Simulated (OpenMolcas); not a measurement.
**Os⁶⁺ among point charges: CASSCF and CASPT2 levels and susceptibility**

Aim: the splitting of the states of Os⁶⁺ in the field of 4 point charges, its lowest levels with spin-orbit coupling and its magnetic susceptibility.

Program: OpenMolcas 26.06. Level of theory: state-averaged CASSCF and CASPT2, spin-orbit coupling by RASSI with atomic mean-field integrals. These are calculated values, not measurements, unless marked.

### 1 Starting point

| Property | Result |
| --- | --- |
| Species | Os⁶⁺ (osmium, Z = 76, 70 electrons) |
| Basis | ANO-RCC-VDZP [7s6p4d2f1g], 68 functions |
| Scalar Hamiltonian | DKH2, point nucleus |
| Inactive shells | 1s 2s 2p 3s 3p 3d 4s 4p 4d 4f 5s 5p |
| Active space | 2 electrons in 5 orbitals (5d) |
| Some configurations of this space | 5d2 |
| Orbitals | optimised for each spin and parity, averaged over all roots |

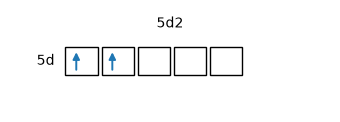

Occupation of the outer shells (arrows by Hund's rule).

The ion sits among 4 point charges of -2.5 e arranged as a tetrahedron (Td), 2.21 Å from the ion.

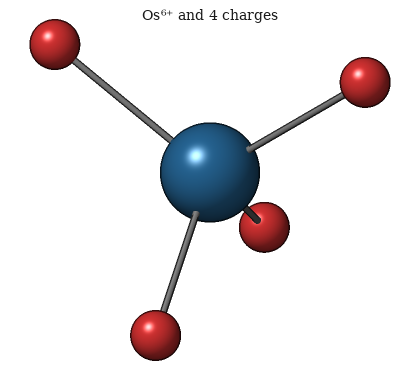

The ion and the point charges (red).

Each step is its own input file, run in one work folder so that later steps find the files of earlier ones. Labels, J, g values, rates, χT and fits are worked out afterwards by a script from the matrices that RASSI stores.

### 2 One- and two-electron integrals

a.inp

```
&GATEWAY
Coord
1

Os 0.0 0.0 0.0
Basis=ANO-RCC-VDZP
Group=NoSym
NoMove
AngMom=0.0 0.0 0.0
AMFI
XField
4 Angstrom 0
1.275944 1.275944 1.275944 -2.500000
1.275944 -1.275944 -1.275944 -2.500000
-1.275944 1.275944 -1.275944 -2.500000
-1.275944 -1.275944 1.275944 -2.500000
&SEWARD
```

Run with:

```bash
$ OMP_NUM_THREADS=1 MOLCAS_MEM=1689 MOLCAS_PROJECT=a pymolcas a.inp > a.log
```

The log of the run:

```text
Basis set label: OS.ANO-RCC...7S6P4D2F1G.

      Electronic valence basis set:
      ------------------
      Associated Effective Charge  76.000000 au
      Associated Actual Charge     76.000000 au
      Nuclear Model: Point charge

      Shell  nPrim  nBasis  Cartesian Spherical Contaminant
         s      24       7        X
         p      21       6        X
         d      15       4                 X
         f      11       2                 X
         g       4       1                 X
                  Relativistic Douglas-Kroll-Hess integrals:
                    - DKH order of Hamiltonian: 2
                    - DKH order of Properties : 0
                  Atomic mean-field integrals
```

### 3 Reference wave functions, triplets, 10 roots

a.inp

```
&RASSCF
FileOrb=start.orb
Symmetry=1
Spin=3
nActEl=2 0 0
Inactive=34
Ras2=5
CIRoot=10 10 1
SDav=10
CIMx=300
Iter=120 100
PrWF=0.3
OrbListing=Nothing
MaxOrb=0
>>> COPY $Project.JobIph JOB001
```

start.orb holds the contracted functions of the basis, ordered by shell, or the orbitals of the step before.

The log of the run (excerpt; [...] marks lines left out):

```text
[...]
      Number of active orbitals                  5
[...]
      Spin quantum number                      1.0
[...]
      Active orbitals                            5
[...]
      Number of CSFs                            10
      Number of root(s) required                10
[...]
      Convergence after  8 iterations
[...]
      Natural orbitals and occupation numbers for root  1
      sym 1:   0.000000   0.000000   1.000000   0.000000   1.000000
      Natural orbitals and occupation numbers for root  2
      sym 1:  -0.000000   0.844857   0.844857   0.155143   0.155143
      Natural orbitals and occupation numbers for root  3
      sym 1:  -0.000000   0.051880   0.051880   0.948120   0.948120
::    RASSCF root number  1 Total energy: -17244.07775608
::    RASSCF root number  2 Total energy: -17244.06617075
::    RASSCF root number  3 Total energy: -17244.06617075
[...]
::    RASSCF root number  7 Total energy: -17244.05729524
::    RASSCF root number  8 Total energy: -17243.99998393
::    RASSCF root number  9 Total energy: -17243.99998393
::    RASSCF root number 10 Total energy: -17243.99998393
```

### 4 CASSCF: singlets, 15 roots

a.inp

```
&RASSCF
FileOrb=start.orb
Symmetry=1
Spin=1
nActEl=2 0 0
Inactive=34
Ras2=5
CIRoot=15 15 1
SDav=15
CIMx=300
Iter=120 100
PrWF=0.3
OrbListing=Nothing
MaxOrb=0
>>> COPY $Project.JobIph JOB002
```

The log of the run (excerpt; [...] marks lines left out):

```text
[...]
      Number of active orbitals                  5
[...]
      Spin quantum number                      0.0
[...]
      Active orbitals                            5
[...]
      Number of CSFs                            15
      Number of root(s) required                15
[...]
      Convergence after  7 iterations
[...]
      Natural orbitals and occupation numbers for root  1
      sym 1:   0.032490   0.075164   0.842929   0.206488   0.842929
      Natural orbitals and occupation numbers for root  2
      sym 1:   0.134264   0.176938   0.842929   0.002940   0.842929
      Natural orbitals and occupation numbers for root  3
      sym 1:   0.001322   0.290320   0.316727   0.706153   0.685477
::    RASSCF root number  1 Total energy: -17244.01529559
::    RASSCF root number  2 Total energy: -17244.01529559
::    RASSCF root number  3 Total energy: -17244.00584502
[...]
::    RASSCF root number 12 Total energy: -17243.97253005
::    RASSCF root number 13 Total energy: -17243.97253005
::    RASSCF root number 14 Total energy: -17243.97253005
::    RASSCF root number 15 Total energy: -17243.84739975
```

### 5 RASSI: spin-orbit coupling between the states

a.inp

```
&RASSI
NrOfJobIphs=2 10 15
1 2 3 4 5 6 7 8 9 10
1 2 3 4 5 6 7 8 9 10 11 12 13 14 15
IphNames
JOB001
JOB002
EJob
SpinOrbit
DIPRint=1.0
SOCoupling=1000.0
Subsets=2
Property=9
'ANGMOM' 1 'ANGMOM' 2 'ANGMOM' 3 'MLTPL  1' 1 'MLTPL  1' 2 'MLTPL  1' 3
'AMFI' 1 'AMFI' 2 'AMFI' 3
SOProperty=3
'ANGMOM' 1 'ANGMOM' 2 'ANGMOM' 3
```

Run with:

```bash
$ OMP_NUM_THREADS=1 MOLCAS_MEM=1689 MOLCAS_PROJECT=a pymolcas a.inp > a.log
```

The log of the run (excerpt; [...] marks lines left out):

```text
SPIN-FREE ENERGIES:
  (Shifted by EMIN (a.u.) =     -17244.0777560768)
 SF State       Relative EMIN(au)   Rel lowest level(eV)    D:o, cm**(-1)      L_eff
     1             0.0000000000        0.0000000000              0.0000         3.0
     2             0.0115853244        0.3152527384           2542.6848         3.0
     3             0.0115853244        0.3152527384           2542.6848         3.0
     4             0.0115853244        0.3152527384           2542.6848         3.0
     5             0.0204608371        0.5567677402           4490.6347         3.0
     6             0.0204608371        0.5567677402           4490.6347         3.0
     7             0.0204608371        0.5567677402           4490.6347         3.0
    11             0.0624604880        1.6996364637          13708.4926         2.2
    12             0.0624604880        1.6996364637          13708.4926         2.2
    13             0.0719110530        1.9567994395          15782.6519         2.1
[...]
Eigenvalues of complex Hamiltonian:
   -----------------------------------
  (Shifted by EMIN (a.u.) =     -17244.0777560768)
 SO State       Relative EMIN(au)   Rel lowest level(eV)    D:o, cm**(-1)     J-value
     1            -0.0514240508        0.0000000001              0.0000         1.7
     2            -0.0514240508        0.0000000001              0.0000         1.3
     3            -0.0514240508        0.0000000000              0.0000         1.7
     4            -0.0471076018        0.1174565620            947.3511         1.9
     5            -0.0471076018        0.1174565620            947.3511         1.2
     6            -0.0007538372        1.3788067538          11120.8265         2.4
     7             0.0009779840        1.4259320083          11500.9173         2.4
     8             0.0009779839        1.4259320083          11500.9173         2.4
     9             0.0009779840        1.4259320084          11500.9173         2.4
    10             0.0021464013        1.4577262634          11757.3552         2.4
    11             0.0021464013        1.4577262634          11757.3552         2.5
[...]
```

These steps took 7.6 s in all on 1 thread, shared host.

Spin-free states, with their symmetry labels:

```
state  degeneracy  E (cm-1)  free-ion L (%)
  3A2           1         0         F (100)
  3T2           3      2543         F (100)
  3T1           3      4491          F (99)
   1E           2     13708          D (91)
  1T2           3     15783          D (97)
  3T1           3     17069          P (99)
  1A1           1     20632          G (99)
  1T1           3     21360         G (100)
   1E           2     22525          G (91)
  1T2           3     23094          G (97)
  1A1           1     50557          S (99)
```

With spin-orbit coupling:

| E (cm-1) | Degeneracy | Label | 2S+1 |
| --- | --- | --- | --- |
| 0.0 | 3 | T2 | 3 |
| 947.4 | 2 | E | 3 |
| 11121 | 1 | A2 | 3 |
| 11501 | 3 | T2 | 3 |
| 11757 | 3 | T1 | 3 |
| 18272 | 1 | A1 | 3 |
| 19340 | 3 | T2 | 3 |
| 20396 | 2 | E | 3 |
| 20741 | 3 | T1 | 3 |
| 21778 | 1 | A1 | 3 |
| 22514 | 2 | E | 3 |
| 22792 | 3 | T2 | 3 |
| 25695 | 3 | T1 | 3 |
| 34656 | 1 | A1 | 1 |
| 34892 | 2 | E | 1 |
| 35122 | 3 | T1 | 1 |
| 35939 | 3 | T2 | 1 |
| 38017 | 2 | E | 1 |
| 38418 | 3 | T2 | 3 |
| 65896 | 1 | A1 | 1 |

Powder χT (cm³ K/mol): 0.07 at 2 K, 0.07 at 5 K, 0.07 at 10 K, 0.08 at 20 K, 0.09 at 50 K, 0.11 at 100 K, 0.13 at 150 K, 0.15 at 200 K, 0.17 at 250 K, 0.19 at 300 K.

A ligand-field fit to the states below 45000 cm-1 gives 10Dq = -2564 cm-1, B = 928 cm-1 and C = 3851 cm-1 (C/B = 4.15), with a deviation of 19 cm-1.

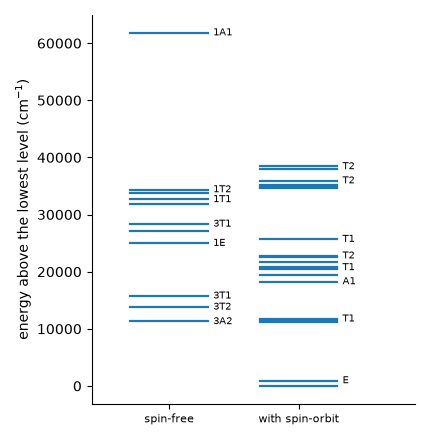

The states in the field without (left) and with (right) spin-orbit coupling.

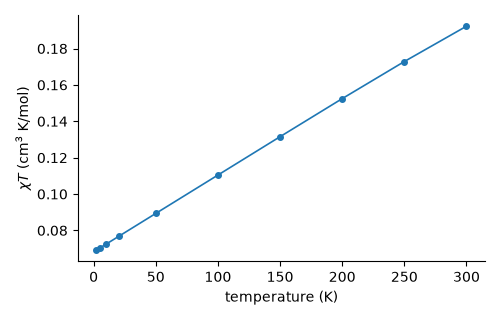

χT against temperature.

Orbitals of the lowest block (energies include the constant potential of the surroundings):

```
shell     space  energy (hartree)  mean occupation  ⟨r²⟩ (bohr²)
   1s  inactive        -2724.3314            2.000      0.000402
   2s  inactive         -480.6181            2.000       0.00656
   2p  inactive         -420.4446            6.000       0.00546
   3s  inactive         -114.6545            2.000        0.0428
   3p  inactive          -96.5568            6.000        0.0435
   3d  inactive          -75.4037           10.000        0.0364
   4s  inactive          -25.8932            2.000         0.211
   4p  inactive          -19.8180            6.000         0.239
   4d  inactive          -11.9391           10.000         0.277
   4f  inactive           -3.1737           14.000         0.365
   5s  inactive           -4.4389            2.000          1.14
   5p  inactive           -2.6907            6.000          1.44
   5d      RAS2                              2.000          2.36
```

### 6 CASPT2: IPEA 0.25, imaginary shift 0.1 (closed shells correlated: 4f 5s 5p)

a.inp

```
>>> COPY JOB001 $Project.JobIph
&CASPT2
Multistate=10 1 2 3 4 5 6 7 8 9 10
NoMult
Frozen=23
IPEA=0.25
Imaginary=0.1
MaxIter=60
WThr=0.0 0.3 0.05
PrWF=0.5
NoMix
>>> COPY JOB002 $Project.JobIph
&CASPT2
Multistate=15 1 2 3 4 5 6 7 8 9 10 11 12 13 14 15
NoMult
Frozen=23
IPEA=0.25
Imaginary=0.1
MaxIter=60
WThr=0.0 0.3 0.05
PrWF=0.5
NoMix
```

Run with:

```bash
$ OMP_NUM_THREADS=1 MOLCAS_MEM=1689 MOLCAS_PROJECT=a pymolcas a.inp > a.log
```

The log of the run:

```text
Orbital specifications:
      -----------------------

      Symmetry species                           1
                                                 a
      Frozen orbitals                           23
      Inactive orbitals                         11
      Active orbitals                            5
      Secondary orbitals                        29
      Deleted orbitals                           0
      Number of basis functions                 68
Type of calculation                        SS-CASPT2
      Fock operator                              state-specific
      IPEA shift                                 0.25
      Real shift                                 0.00
      Imaginary shift                            0.10
      The input orbitals will be transformed to quasi-canonical
Reference energy:      -17244.0777560768
      E2 (Non-variational):      -0.6202690496
      Shift correction:          -0.0000695445
      E2 (Variational):          -0.6203385942
      Total energy:          -17244.6980946710
      Residual norm:              0.0000000778
      Reference weight:           0.94644
      Contributions to the CASPT2 correlation energy
      Active & Virtual Only:         -0.0022787457
      One Inactive Excited:          -0.0846941201
      Two Inactive Excited:          -0.5332961839
Reference energy:      -17244.0661707524
      E2 (Non-variational):      -0.6216264902
      Shift correction:          -0.0000709121
      E2 (Variational):          -0.6216974023
      Total energy:          -17244.6878681547
      Residual norm:              0.0000001294
      Reference weight:           0.94601
      Contributions to the CASPT2 correlation energy
      Active & Virtual Only:         -0.0024375018
      One Inactive Excited:          -0.0854885865
      Two Inactive Excited:          -0.5337004019
::    CASPT2 Root  1     Total energy: -17244.69809467
::    CASPT2 Root  2     Total energy: -17244.68786815
::    CASPT2 Root  3     Total energy: -17244.68715321
::    CASPT2 Root  4     Total energy: -17244.68792801
::    CASPT2 Root  5     Total energy: -17244.67974682
::    CASPT2 Root  6     Total energy: -17244.67971392
::    CASPT2 Root  7     Total energy: -17244.67965409
::    CASPT2 Root  8     Total energy: -17244.62884989
::    CASPT2 Root  9     Total energy: -17244.62896337
::    CASPT2 Root 10     Total energy: -17244.62892407
Orbital specifications:
      -----------------------

      Symmetry species                           1
                                                 a
      Frozen orbitals                           23
      Inactive orbitals                         11
      Active orbitals                            5
      Secondary orbitals                        29
      Deleted orbitals                           0
      Number of basis functions                 68
Type of calculation                        SS-CASPT2
      Fock operator                              state-specific
      IPEA shift                                 0.25
      Real shift                                 0.00
      Imaginary shift                            0.10
      The input orbitals will be transformed to quasi-canonical
Reference energy:      -17244.0152955888
      E2 (Non-variational):      -0.6288082781
      Shift correction:          -0.0001072819
      E2 (Variational):          -0.6289155601
      Total energy:          -17244.6442111489
      Residual norm:              0.0000002127
      Reference weight:           0.94277
      Contributions to the CASPT2 correlation energy
      Active & Virtual Only:         -0.0076164487
      One Inactive Excited:          -0.0831787690
      Two Inactive Excited:          -0.5380130605
Reference energy:      -17244.0152955888
      E2 (Non-variational):      -0.6288659697
      Shift correction:          -0.0001073227
      E2 (Variational):          -0.6289732924
      Total energy:          -17244.6442688812
      Residual norm:              0.0000002127
      Reference weight:           0.94276
      Contributions to the CASPT2 correlation energy
      Active & Virtual Only:         -0.0076164414
      One Inactive Excited:          -0.0831799970
      Two Inactive Excited:          -0.5380695313
::    CASPT2 Root  1     Total energy: -17244.64421115
::    CASPT2 Root  2     Total energy: -17244.64426888
::    CASPT2 Root  3     Total energy: -17244.63602832
::    CASPT2 Root  4     Total energy: -17244.63634976
::    CASPT2 Root  5     Total energy: -17244.63644481
::    CASPT2 Root  6     Total energy: -17244.61174086
::    CASPT2 Root  7     Total energy: -17244.60860906
::    CASPT2 Root  8     Total energy: -17244.60835391
::    CASPT2 Root  9     Total energy: -17244.60792891
::    CASPT2 Root 10     Total energy: -17244.60223312
::    CASPT2 Root 11     Total energy: -17244.60221541
::    CASPT2 Root 12     Total energy: -17244.60001090
::    CASPT2 Root 13     Total energy: -17244.60028141
::    CASPT2 Root 14     Total energy: -17244.59990887
::    CASPT2 Root 15     Total energy: -17244.48853176
```

This run took 9.1 s in all on 1 thread, shared host.

SS-CASPT2: lowest energy less the reference's lowest, -0.6203 hartree; reference weights 0.941 to 0.946.

Spin-free states, with their symmetry labels:

```csv
state,degeneracy,E (cm-1),free-ion L (%)
3A2,1,0,F (100)
3T2,3,2292,F (100)
3T1,3,4036,F (99)
1E,2,11820,D (91)
1T2,3,13568,D (97)
3T1,3,15184,P (99)
1A1,1,18952,G (99)
1T1,3,19708,G (100)
1E,2,21041,G (91)
1T2,3,21515,G (97)
1A1,1,45994,S (99)
```

With spin-orbit coupling:

```json
{"E (cm-1)": "0", "Degeneracy": "3", "Label": "T2", "2S+1": "3"}
{"E (cm-1)": "790", "Degeneracy": "2", "Label": "E", "2S+1": "3"}
{"E (cm-1)": "11290", "Degeneracy": "1", "Label": "A2", "2S+1": "3"}
{"E (cm-1)": "11620", "Degeneracy": "3", "Label": "T2", "2S+1": "3"}
{"E (cm-1)": "11870", "Degeneracy": "3", "Label": "T1", "2S+1": "3"}
{"E (cm-1)": "16770", "Degeneracy": "1", "Label": "A1", "2S+1": "3"}
{"E (cm-1)": "19370", "Degeneracy": "3", "Label": "T2", "2S+1": "3"}
{"E (cm-1)": "20250", "Degeneracy": "2", "Label": "E", "2S+1": "3"}
{"E (cm-1)": "20530", "Degeneracy": "3", "Label": "T1", "2S+1": "3"}
{"E (cm-1)": "21250", "Degeneracy": "2", "Label": "E", "2S+1": "3"}
{"E (cm-1)": "21270", "Degeneracy": "1", "Label": "A1", "2S+1": "3"}
{"E (cm-1)": "21340", "Degeneracy": "3", "Label": "T2", "2S+1": "3"}
{"E (cm-1)": "24240", "Degeneracy": "3", "Label": "T1", "2S+1": "3"}
{"E (cm-1)": "33660", "Degeneracy": "1", "Label": "A1", "2S+1": "1"}
{"E (cm-1)": "33810", "Degeneracy": "2", "Label": "E", "2S+1": "1"}
{"E (cm-1)": "34120", "Degeneracy": "3", "Label": "T1", "2S+1": "1"}
{"E (cm-1)": "34840", "Degeneracy": "3", "Label": "T2", "2S+1": "1"}
{"E (cm-1)": "36820", "Degeneracy": "2", "Label": "E", "2S+1": "1"}
{"E (cm-1)": "36970", "Degeneracy": "3", "Label": "T2", "2S+1": "1"}
{"E (cm-1)": "62000", "Degeneracy": "1", "Label": "A1", "2S+1": "1"}
```

Powder χT (cm³ K/mol): 0.08 at 2 K, 0.08 at 5 K, 0.08 at 10 K, 0.09 at 20 K, 0.10 at 50 K, 0.13 at 100 K, 0.15 at 150 K, 0.18 at 200 K, 0.20 at 250 K, 0.22 at 300 K.

### 7 The methods side by side

A. CASSCF
B. SS-CASPT2, IPEA 0.25, imaginary shift 0.1 (closed shells correlated: 4f 5s 5p)

```
method  ground state  first state of that spin (cm-1)  first gap with spin-orbit (cm-1)  χT at 300 K
     A           3A2                         3T2 2543                             947.4         0.19
     B           3A2                         3T2 2292                             792.7         0.22
```

### 8 Outcome

| quantity | value |
| --- | --- |
| method | SS-CASPT2, IPEA 0.25, imaginary shift 0.1 (closed shells correlated: 4f 5s 5p) |
| spin-free ground state | 3A2, 1-fold in its orbital part |
| first state of the same spin within the active space | 3T2 at 2290 cm⁻¹ |
| lowest level | 3-fold T2 |
| next level | 792.7 cm⁻¹ |
| χT at 300 K | 0.22 cm³ K/mol |
| effective moment at 300 K | 1.33 μB |

Cost by method:

```csv
method,time of its own steps,time with the reference
A. CASSCF,7.6 s,7.6 s
"B. SS-CASPT2, IPEA 0.25, imaginary shift 0.1, +4f 5s 5p",9.1 s,17 s
```

Times are of one thread on a shared host.

The spin-free ground state (3A2) comes to 100 % from free-ion F terms and keeps the highest spin of the shell. χT at 300 K is 0.22, against 1.00 cm³ K/mol for the spin alone, so spin-orbit coupling lowers it. CASPT2 does not keep the components of a term degenerate, and the means are used. The field of point charges can differ much from that of real complexes. This is an electrostatic model: the charges have no orbitals.
